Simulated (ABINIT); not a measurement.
K2LiAlH6 (Fm-3m), treated twice.

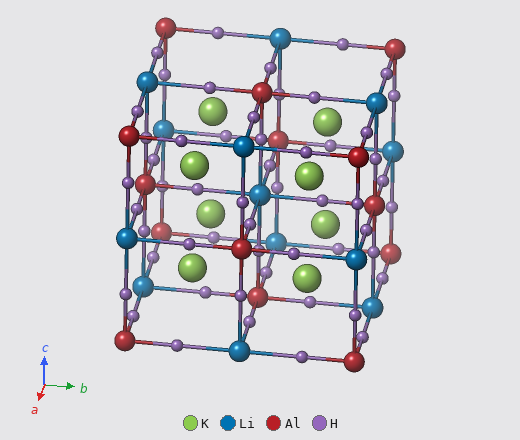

The structure (potassium green, lithium blue, aluminium red, hydrogen purple). Some periodic images of atoms are drawn too.

The structure is cubic, space group Fm-3m (No. 225). Conventional cell: a = 7.761 Å, b = 7.761 Å, c = 7.761 Å, α = 90.00°, β = 90.00°, γ = 90.00°. Nearest to K lie 12 H at 2.75 Å. Li has 6 H at 2.11 Å nearest. Nearest to Al lie 6 H at 1.77 Å. H has 1 Al at 1.77 Å and 1 Li at 2.11 Å and 4 H at 2.50 Å and 4 K at 2.75 Å nearest. Farther neighbours are not listed.

```xyz
10
Lattice="0.0000 3.8803 3.8803 3.8803 0.0000 3.8803 3.8803 3.8803 0.0000" Properties=species:S:1:pos:R:3 pbc="T T T"
K     5.8205    5.8205    5.8205
K     1.9402    1.9402    1.9402
Li    3.8803    3.8803    3.8803
Al    0.0000    0.0000    0.0000
H     1.7686    3.8803    3.8803
H     3.8803    5.9921    3.8803
H     5.9921    3.8803    3.8803
H     3.8803    1.7686    3.8803
H     3.8803    3.8803    1.7686
H     3.8803    3.8803    5.9921
```

The cell and positions are those that the Materials Project relaxed with its own functionals (PBE, PBE+U or r2SCAN), kept fixed.

The first (ABINIT, G0W0 on LDA, norm-conserving files, 2×2×2 mesh, 92 bands, screening to 106.1 eV, Godby-Needs plasmon pole) moved the gap on the mesh from 2.15 eV to 4.10 eV.

Q: What gap does the second give (ABINIT, evGW on LDA, norm-conserving files, 2×2×2 mesh, 92 bands, screening to 106.1 eV, Godby-Needs plasmon pole, carried to self-consistency)?

4.72 eV, that is +0.63 eV from the first. Updating W too weakens the screening and widens the gap further.

The 2×2×2 mesh is coarse for this cell, which bears on the long-range parts of exchange and screening.

In the updated screening the q = 0 part is built from Kohn-Sham bands under a rigid shift, the other q from the quasiparticle levels.

Measured cost of this study's runs, whether or not they are used above (ABINIT, LDA, K2LiAlH6, 10 atoms, cutoff 33 Ha), all on 4 MPI ranks of Arm Neoverse N1, shared host:

| run | k-mesh | bands | screening cutoff | frequencies | runs | wall time |
| --- | --- | --- | --- | --- | --- | --- |
| SCF | 6×6×6 | – | – | – | 1 | 54 s |
| states at fixed density | 2×2×2 | 100 | – | – | 1 | 45 s |
| screening | 2×2×2 | 92 | 3.9 Ha | plasmon pole | 1 | 18 s |
| G0W0 self-energy | 2×2×2 | 92 | 3.9 Ha | plasmon pole | 1 | 12 s |
| screening, one cycle | 2×2×2 | 92 | 3.9 Ha | plasmon pole | 6 | 8.5 to 14 s each |
| evGW self-energy, one cycle | 2×2×2 | 92 | 3.9 Ha | plasmon pole | 3 | 27 s each |

Each time is that of one step. Some steps read the files of earlier runs, which need not all be listed here.

[Paths, hosts, dates, memory and timing lines, banners, echoed tables and standing remarks are left out of the program output.]

[Logs are printed without paths, hosts, clocks, repeated set-up lines and the standing remarks that a program may print on its own settings, such as how far it seeks lower states.]

[Runs of the session that timed out or met a known fault of the program may be left out.]

[Hosts, paths, dates, database ids (printed as entryN), source tags and the programs' standing remarks are cut or masked in the printed files.]

[G0W0 gaps are taken among the corrected bands and points alone; a level outside them can change the order at an edge.]

[Where the unnamed code stands beside ABINIT at settings called matched, ABINIT's density can come from a denser mesh and the files from another edition; pairs whose starting gaps differed by over 0.03 eV were left out, so agreement reads better than it is.]
